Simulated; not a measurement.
**PbF₂: geometry relaxation (part 1 of 2)**

System: PbF₂ (Pnma, 12 atoms in the cell).
Method: DFT, r2SCAN, plane-wave PAW, default files, scalar-relativistic, no spin polarisation.

The structure derives from a Materials Project entry. It belongs to a series of runs on one base structure; here: functional r2SCAN, ions relaxed at fixed cell. Figures and captions count atoms from 1; the log counts them from 0 in places.

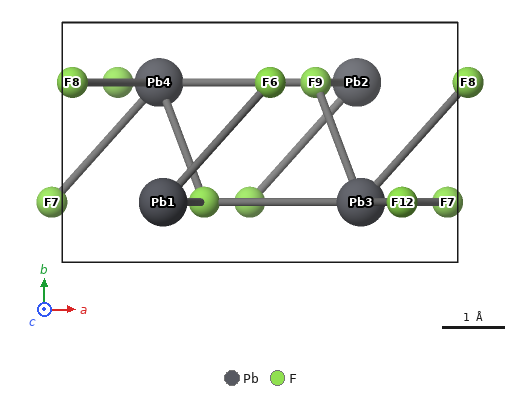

**Figure 1.** The input geometry (ball-and-stick view of the cell of the calculation, along the c axis; atoms are numbered from 1 in the order of the input).

Input
```yaml
crystal:
  lattice:
    - [6.40810393, 0.0, 0.0]
    - [0.0, 3.87964277, 0.0]
    - [0.0, 0.0, 7.66379463]
  atoms:
    - { symbol: Pb, position: [0.25507947, 0.25, 0.89405554] }
    - { symbol: Pb, position: [0.74492053, 0.75, 0.10594446] }
    - { symbol: Pb, position: [0.75507947, 0.25, 0.60594446] }
    - { symbol: Pb, position: [0.24492053, 0.75, 0.39405554] }
    - { symbol: F, position: [0.47409676, 0.25, 0.15347941] }
    - { symbol: F, position: [0.52590324, 0.75, 0.84652059] }
    - { symbol: F, position: [0.97409676, 0.25, 0.34652059] }
    - { symbol: F, position: [0.02590324, 0.75, 0.65347941] }
    - { symbol: F, position: [0.6407953, 0.75, 0.43486462] }
    - { symbol: F, position: [0.3592047, 0.25, 0.56513538] }
    - { symbol: F, position: [0.1407953, 0.75, 0.06513538] }
    - { symbol: F, position: [0.8592047, 0.25, 0.93486462] }
kpoints:
  mp_grid: { grid: [4, 7, 4] }
scf:
  occupations: { method: fermi_dirac, width: 0.01 }
hamiltonian:
  xc: r2scan
  pseudopotentials: { kind: paw }
output:
  forces: true
  stress: true
  populations: true
  efg: { contact_densities: true }
relax:
  f_tol: 0.02
  max_steps: 60
```

Hardware: 1 thread of Arm Neoverse V1, 24 GiB of memory available, shared host.

Command:
```bash
dft run input.yaml --threads 1 --pin off --max-ram 3072MiB --backend cpu --events-out ev --progress --plain --runs-dir out
```

Log
```
Warning: output.stress: scf.convergence.dr2_threshold = 1e-7 eV (the SCF's general default) is looser than the 1.2e-9 eV advised for a printed stress (1e-10 eV for each atom of the cell: 12). What an SCF threshold leaves in a stress goes as its square root, and in the free energy as the threshold itself, and one threshold admits the most on a small cell: of the crystals measured, under no hybrid functional and no lock of the moments, on runs that ended without the residual-converged pass, on stresses that held no estimate of that error, the worst erred by over 100 MPa in a component at 1e-7 eV an atom and by under 5 at 1e-10. Every solve of this run answers to scf.convergence.dr2_threshold, and the tensor of one is reported: a single SCF on the reported geometry and on this run's grids (its basis.xc_grid and basis.ecutrho_ratio typed), with scf.convergence.dr2_threshold at 1.2e-9 eV or tighter, prints it and tightens no other solve. Else set scf.convergence.dr2_threshold to 1.2e-9 eV or tighter. The threshold is an SCF's pass mark: one that does not reach it within its budget of iterations ends unconverged, or closes short of it on a stop that the run arms, and scf.convergence.dr2_threshold's page says what that costs each kind of run
Pb: output.efg is read without spin–orbit coupling, which moves field gradients at and beside such atoms by some per cent and up to a factor of two; PAW files take it under magnetization.noncollinear and magnetization.spin_orbit
Engine: dft, aarch64-unknown-linux-gnu
Pseudopotentials: kind: paw
Pseudopotential: Pb, paw, valence charge 14, recommended cutoff 500 eV (meta_gga), Pb.paw
Pseudopotential: F, paw, valence charge 7, recommended cutoff 500 eV (meta_gga), F.paw
Functional definition: r2SCAN
  parameter k0 = 0.174
  parameter k1 = 0.065
  parameter a1 = 4.9479
  exchange = r2scan_x(k0 = k0, k1 = k1, a1 = a1)
  correlation = r2scan_c
Crystal: 12 atoms, lattice volume = 190.531 Å³
Basis set: ecut = 500 eV, 4823 PW (Γ), exchange–correlation on 192×120×240 points (64 copies of the dense FFT grid, shifted against one another)
Bands: 68, of which v1, the nominal top of the filled ones, is band 56 counted from 1 (55 counted from 0)
Symmetry: 8 space group operations
Space group: Pnma (ITA 62), of the structure as read, at distance tolerance 5.8e-5 Å
k-points: 36 of 112
Non-local potential: Pb, projectors of the file, l = 0: 2, l = 1: 2, l = 2: 2, l = 3: 2
Non-local potential: F, projectors of the file, l = 0: 2, l = 1: 2, l = 2: 1
PAW form: soft (Blöchl's): semilocal exchange-correlation on the pseudo side does not see the compensation charge
PAW frozen core: Pb, regenerated for the run's functional (the file was generated under x = pbe(κ = 0.804, μ = 0.2195149727645171), c = pbe(β = 0.06672455060314922))
PAW frozen core: F, regenerated for the run's functional (the file was generated under x = pbe(κ = 0.804, μ = 0.2195149727645171), c = pbe(β = 0.06672455060314922))
PAW one-centre angular grid: Pb, 590 points (default); XC on 160 Gauss nodes
PAW one-centre angular grid: F, 302 points (default); XC on 160 Gauss nodes
Initial density: superposition of atomic densities (neutral atoms: chi_scale 0, normalization atom), corrected by the library's trained network
Initial wavefunctions: pseudopotential atomic-orbital guess
Functional: x = r2scan, c = r2scan; τ floored in thin density (d = 2e-4 eV/Å³)
SCF iter   1: F=—  HF=-54168.835413 eV  |F-HF|=—  |Δ(HF+E_count)|=         —  Δρ=9.28e-3  dr2=1.51e-1  dr2_τ=2.23e-1  ethr=1.77e-3  ⟨swp⟩=6.5  Hψ=9777  notcnv=0
preconditioner: auto → Resta (q_TF=auto, 2.497 Å⁻¹)  ε∞=3.7  [insulator: Δε(μ)=4.889 eV  Ē_g=17.265 eV  σ=0.010 eV  W_gap=1.00  n_scr=44 (ndim 8)  ℏωp=28.5 eV  f_vac=0.034  D(μ)=0.00/eV (n_scr^D=0)  ε∞_Penn≈3.7]
SCF iter   2: F=—  HF=-54168.951267 eV  |F-HF|=—  |Δ(HF+E_count)|=   1.16e-1  Δρ=4.06e-3  dr2=1.79e-2  dr2_τ=2.80e-3  ethr=1.35e-4  ⟨swp⟩=2.1  Hψ=5026  notcnv=0  defer=265
SCF iter   3: F=—  HF=-54168.949143 eV  |F-HF|=—  |Δ(HF+E_count)|=   2.12e-3  Δρ=1.44e-3  dr2=3.12e-3  dr2_τ=3.10e-4  ethr=1.60e-5  ⟨swp⟩=3.0  Hψ=4078  notcnv=0  defer=265
SCF iter   4: F=—  HF=-54168.948791 eV  |F-HF|=—  |Δ(HF+E_count)|=   3.52e-4  Δρ=4.51e-4  dr2=1.89e-4  dr2_τ=3.21e-5  ethr=2.79e-6  ⟨swp⟩=2.1  Hψ=3333  notcnv=0  defer=265
SCF iter   5: F=—  HF=-54168.948828 eV  |F-HF|=—  |Δ(HF+E_count)|=   3.72e-5  Δρ=1.69e-4  dr2=3.22e-5  dr2_τ=4.38e-6  ethr=1.68e-7  ⟨swp⟩=2.0  Hψ=4085  notcnv=0  defer=265
SCF iter   6: F=-54168.948828 eV  HF=-54168.948827 eV  |F-HF|=1.38e-6  |Δ(HF+E_count)|=   1.05e-6  Δρ=4.70e-5  dr2=2.27e-6  dr2_τ=4.14e-7  ethr=8.93e-9  ⟨swp⟩=5.0  Hψ=8680  notcnv=0
SCF 1 converged in 6 iterations: F = -54168.948828 eV  dr2 = 2.27e-6
  greatest PAW one-centre occupation: 0.983 electrons in one spin orbital (limit 2), on the Pb atom at site 3 (counted from 0), in its partial waves of l = 2
relax step   1: F+E_penalty+E_count = -54168.94882807 eV  Δ(F+E_penalty+E_count) = +0.000e0 eV  max|allowed force component| = 4.291e-2 eV/Å  Δτ_max = 0.0000 Å  (6 SCF iters, dr2 threshold 1.00e-5 eV, accepted)
Initial density: handed on by an earlier stage of this run
Initial wavefunctions: those handed on with the density
iter 1 solved again at ethr=6.35e-7 eV; its pass at ethr=3.10e-3 eV (dr2=7.11e-4 eV) is discarded
SCF iter   1: F=—  HF=-54168.945645 eV  |F-HF|=—  |Δ(HF+E_count)|=         —  Δρ=7.78e-4  dr2=7.35e-4  dr2_τ=1.40e-2  ethr=6.35e-7  ⟨swp⟩=2.0  Hψ=7262  notcnv=0  defer=265
preconditioner: auto → Resta (q_TF=auto, 2.497 Å⁻¹)  ε∞=3.8  [insulator: Δε(μ)=4.780 eV  Ē_g=17.155 eV  σ=0.010 eV  W_gap=1.00  n_scr=44 (ndim 8)  ℏωp=28.5 eV  f_vac=0.035  D(μ)=0.00/eV (n_scr^D=0)  ε∞_Penn≈3.8]
SCF iter   2: F=—  HF=-54168.949951 eV  |F-HF|=—  |Δ(HF+E_count)|=   4.31e-3  Δρ=2.52e-4  dr2=5.03e-5  dr2_τ=1.19e-5  ethr=6.35e-7  ⟨swp⟩=2.9  Hψ=4662  notcnv=0  defer=265
SCF iter   3: F=—  HF=-54168.949983 eV  |F-HF|=—  |Δ(HF+E_count)|=   3.20e-5  Δρ=1.24e-4  dr2=1.48e-5  dr2_τ=2.61e-6  ethr=4.49e-8  ⟨swp⟩=2.4  Hψ=3917  notcnv=0  defer=265
SCF iter   4: F=—  HF=-54168.949991 eV  |F-HF|=—  |Δ(HF+E_count)|=   7.65e-6  Δρ=4.50e-5  dr2=2.68e-6  dr2_τ=2.66e-7  ethr=1.32e-8  ⟨swp⟩=2.0  Hψ=4055  notcnv=0  defer=265
SCF iter   5: F=—  HF=-54168.949991 eV  |F-HF|=—  |Δ(HF+E_count)|=   2.87e-7  Δρ=1.12e-5  dr2=2.08e-7  dr2_τ=1.65e-8  ethr=2.39e-9  ⟨swp⟩=2.0  Hψ=4055  notcnv=0  defer=265
SCF iter   6: F=-54168.949991 eV  HF=-54168.949991 eV  |F-HF|=4.84e-9  |Δ(HF+E_count)|=   5.11e-8  Δρ=2.85e-6  dr2=8.19e-9  dr2_τ=1.42e-9  ethr=8.93e-11  ⟨swp⟩=5.0  Hψ=8501  notcnv=0
SCF 2 converged in 6 iterations: F = -54168.949991 eV  dr2 = 8.19e-9
relax step   2: F+E_penalty+E_count = -54168.94999063 eV  Δ(F+E_penalty+E_count) = -1.163e-3 eV  max|allowed force component| = 2.248e-2 eV/Å  Δτ_max = 0.0053 Å  (6 SCF iters, accepted)
SCF iter   1: F=—  HF=-54168.937545 eV  |F-HF|=—  |Δ(HF+E_count)|=         —  Δρ=1.32e-3  dr2=1.22e-3  dr2_τ=5.19e-2  ethr=2.09e-5  ⟨swp⟩=4.4  Hψ=5625  notcnv=0  defer=265
preconditioner: auto → Resta (q_TF=auto, 2.497 Å⁻¹)  ε∞=3.8  [insulator: Δε(μ)=4.798 eV  Ē_g=17.167 eV  σ=0.010 eV  W_gap=1.00  n_scr=44 (ndim 8)  ℏωp=28.5 eV  f_vac=0.036  D(μ)=0.00/eV (n_scr^D=0)  ε∞_Penn≈3.8]
SCF iter   2: F=—  HF=-54168.950402 eV  |F-HF|=—  |Δ(HF+E_count)|=   1.29e-2  Δρ=4.68e-4  dr2=1.94e-4  dr2_τ=4.42e-5  ethr=1.09e-6  ⟨swp⟩=2.0  Hψ=5027  notcnv=0  defer=265
SCF iter   3: F=—  HF=-54168.950431 eV  |F-HF|=—  |Δ(HF+E_count)|=   2.97e-5  Δρ=1.87e-4  dr2=3.89e-5  dr2_τ=6.84e-6  ethr=1.73e-7  ⟨swp⟩=2.0  Hψ=4057  notcnv=0  defer=265
SCF iter   4: F=—  HF=-54168.950465 eV  |F-HF|=—  |Δ(HF+E_count)|=   3.35e-5  Δρ=4.94e-5  dr2=4.08e-6  dr2_τ=3.66e-7  ethr=3.47e-8  ⟨swp⟩=2.0  Hψ=4055  notcnv=0  defer=265
SCF iter   5: F=—  HF=-54168.950465 eV  |F-HF|=—  |Δ(HF+E_count)|=   3.37e-7  Δρ=2.71e-5  dr2=9.10e-7  dr2_τ=9.56e-8  ethr=3.64e-9  ⟨swp⟩=2.0  Hψ=4199  notcnv=0  defer=265
SCF iter   6: F=-54168.950465 eV  HF=-54168.950465 eV  |F-HF|=3.19e-8  |Δ(HF+E_count)|=   1.24e-8  Δρ=6.23e-6  dr2=4.28e-8  dr2_τ=6.88e-9  ethr=8.93e-11  ⟨swp⟩=3.7  Hψ=9877  notcnv=0
SCF 3 converged in 6 iterations: F = -54168.950465 eV  dr2 = 4.28e-8
  greatest PAW one-centre occupation: 0.983 electrons in one spin orbital (limit 2), on the Pb atom at site 1 (counted from 0), in its partial waves of l = 2
relax step   3: F+E_penalty+E_count = -54168.95046513 eV  Δ(F+E_penalty+E_count) = -4.745e-4 eV  max|allowed force component| = 1.579e-2 eV/Å  Δτ_max = 0.0115 Å  (6 SCF iters, accepted)
NSCF: frozen V_eff on 36 k-points
the band table was solved once a step of the walk had ended and its energy, with any forces and stress, was formed, with the checks that follow a solve (11010 applications of the Hamiltonian). They found nothing against the state; the energy, forces and stress were not computed again (output.eigenvalues in the input reference)
iter 1 solved again at ethr=3.83e-11 eV; its pass at ethr=3.10e-3 eV (dr2=4.29e-8 eV) is discarded
SCF iter   1: F=—  HF=-54168.950465 eV  |F-HF|=—  |Δ(HF+E_count)|=         —  Δρ=6.24e-6  dr2=4.29e-8  dr2_τ=6.88e-9  ethr=3.83e-11  ⟨swp⟩=1.0  Hψ=6912  notcnv=0
preconditioner: auto → Resta (q_TF=auto, 2.497 Å⁻¹)  ε∞=3.7  [insulator: Δε(μ)=4.801 eV  Ē_g=17.168 eV  σ=0.010 eV  W_gap=1.00  n_scr=44 (ndim 8)  ℏωp=28.5 eV  f_vac=0.036  D(μ)=0.00/eV (n_scr^D=0)  ε∞_Penn≈3.7]
SCF iter   2: F=-54168.950465 eV  HF=-54168.950465 eV  |F-HF|=1.34e-8  |Δ(HF+E_count)|=   2.17e-8  Δρ=3.71e-6  dr2=1.91e-8  dr2_τ=2.17e-9  ethr=3.83e-11  ⟨swp⟩=3.0  Hψ=6169  notcnv=0
SCF 4 converged in 2 iterations: F = -54168.950465 eV  dr2 = 1.91e-8
```

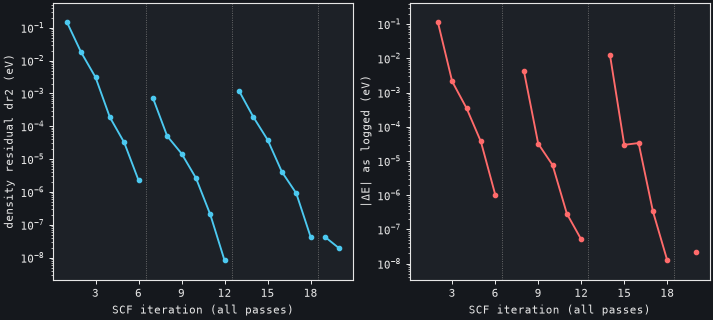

**Figure 2.** Convergence of the self-consistent field: density residual dr2 and size of the energy change against the SCF iteration. Dotted lines part the SCF passes that the log prints in full.

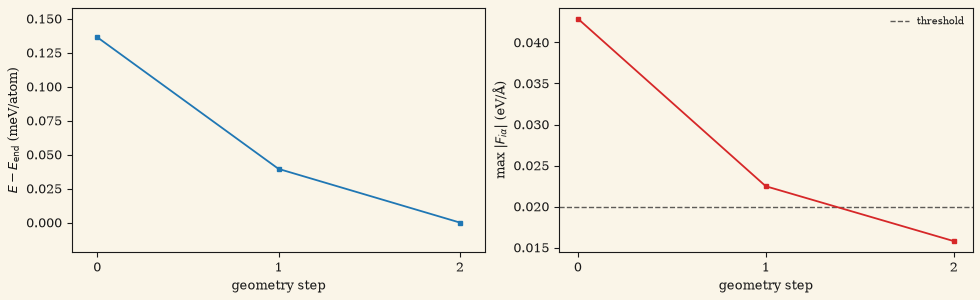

**Figure 3.** Progress of the relaxation, step by step (the first geometry is step 0 here and step 1 in the log).

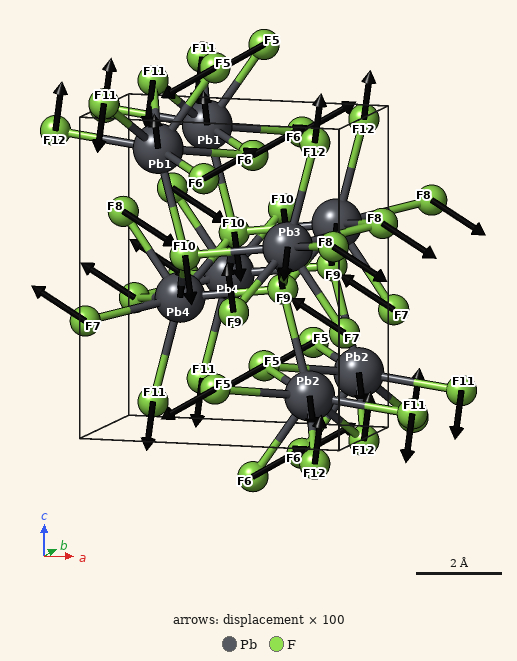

**Figure 4.** The starting structure with the displacements as black arrows, magnified 100 times (ball-and-stick view of the cell of the calculation, repeated 1 × 2 × 1, with bonded neighbours outside it, seen slightly off an axis). The largest moves, 0.016 Å, are those of F5, F6, F7 and F8. By element the largest moves are F 0.016 Å, Pb 0.008 Å. The lattice vectors keep their values. Distances before and after: Pb1–F5 2.434 → 2.413 Å, Pb1–F10 2.608 → 2.628 Å, Pb1–F11 2.453 → 2.443 Å, Pb1–F6 2.628 → 2.638 Å. The space group stays Pnma (No. 62). After 2 geometry steps the energy has fallen by 0.1 meV per atom. The largest force component goes from 0.043 to 0.016 eV/Å. (Atoms are counted from 1 in the order of the input.)

```
NSCF: frozen V_eff on 36 k-points
the band table was solved once a step of the walk had ended and its energy, with any forces and stress, was formed, with the checks that follow a solve (9750 applications of the Hamiltonian). They found nothing against the state; the energy, forces and stress were not computed again (output.eigenvalues in the input reference)
SCF converged after 2 iterations
Free energy (F): -54168.950465 eV
Harris-Foulkes:  -54168.950465 eV  (|F-HF|=1.34e-8)
Internal energy: -54168.950465 eV  (E = F + TS)
E sigma→0 (E₀):  -54168.950465 eV
Fermi energy:    8.178830 eV
--- Per-component energies (eV) ---
  E_band       = -473.985094
  E_kinetic    = 2806.556923
  E_local      = -8277.103783  (includes V_loc(G=0)·N_el)
  E_nonlocal   = 1986.295797
  E_hartree    = 3155.232514
  E_xc         = -1474.360548
  E_vxc        = -1516.872914  (∫ρ·V_xc dr)
  E_paw        = -43338.214440  (= ΣΔE_a)
  E_vpaw       = -1893.113010  (= ΣTr[D̂ρ^β])
  E_aug_tail   = 0.008338  (compensation charges beyond the density's cutoff)
  E_vtau       = 109.778661  (kinetic-family band-sum trace: ∫τ·v_τ [+ j·A + Jᵃ·Aᵃ] dr)
  E_ewald      = -9030.976143
  E_core_change = 3.610877  (= ΣΔE_core)
  E_smearing   = -0.000000  (= −TS)
  E_closure    = 0.000000  (closes the sum)
  Σ components = -54168.950465   (vs F -54168.950465, Δ=0.00e0)
```

Timing: the run behind this (12 atoms in its input) took 3.3 min (wall time) on one thread of Arm Neoverse V1. The machine was shared, and the program was a development build.
